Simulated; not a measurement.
# Density of states of TiSe₂ by PBE and PBEsol

TiSe₂ (space group P3̄m1, No. 164); a = 3.536 Å and c = 6.004 Å. The same cell was run with PBE and PBEsol. Each set counts from its own Fermi level. Curves are smoothed (Gaussian, σ = 0.1 eV).

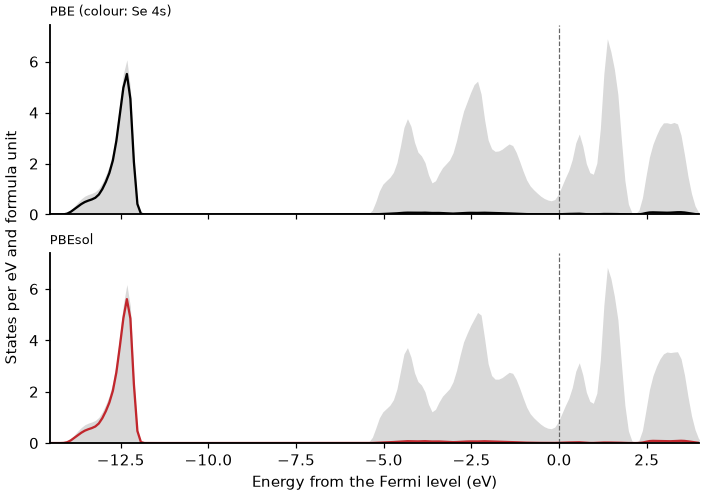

Means are taken over the group of filled bands that holds most of a shell.

| level | states at the Fermi level (per eV and formula unit) | mean energy of filled Se 4s (eV) | mean energy of filled Se 4p (eV) |
| --- | --- | --- | --- |
| PBE | 0.79 | −12.58 | −2.78 |
| PBEsol | 0.84 | −12.57 | −2.78 |

The mean energies in the table differ by less than 0.1 eV.

Counted by oxidation states this would be a semiconductor, so the functionals may have closed its gap.

Unless a measurement is named, the values are calculated.

Measured cost of the runs behind these results (SCF, bands and DOS, TiSe2, 3 atoms, k-mesh 12×12×6, cutoff 420 eV, dense mesh 18×18×8), all on 4 threads of Arm Neoverse V2, shared host:

| level | wall time |
| --- | --- |
| PBE | 7.8 s |
| PBEsol | 7.7 s |
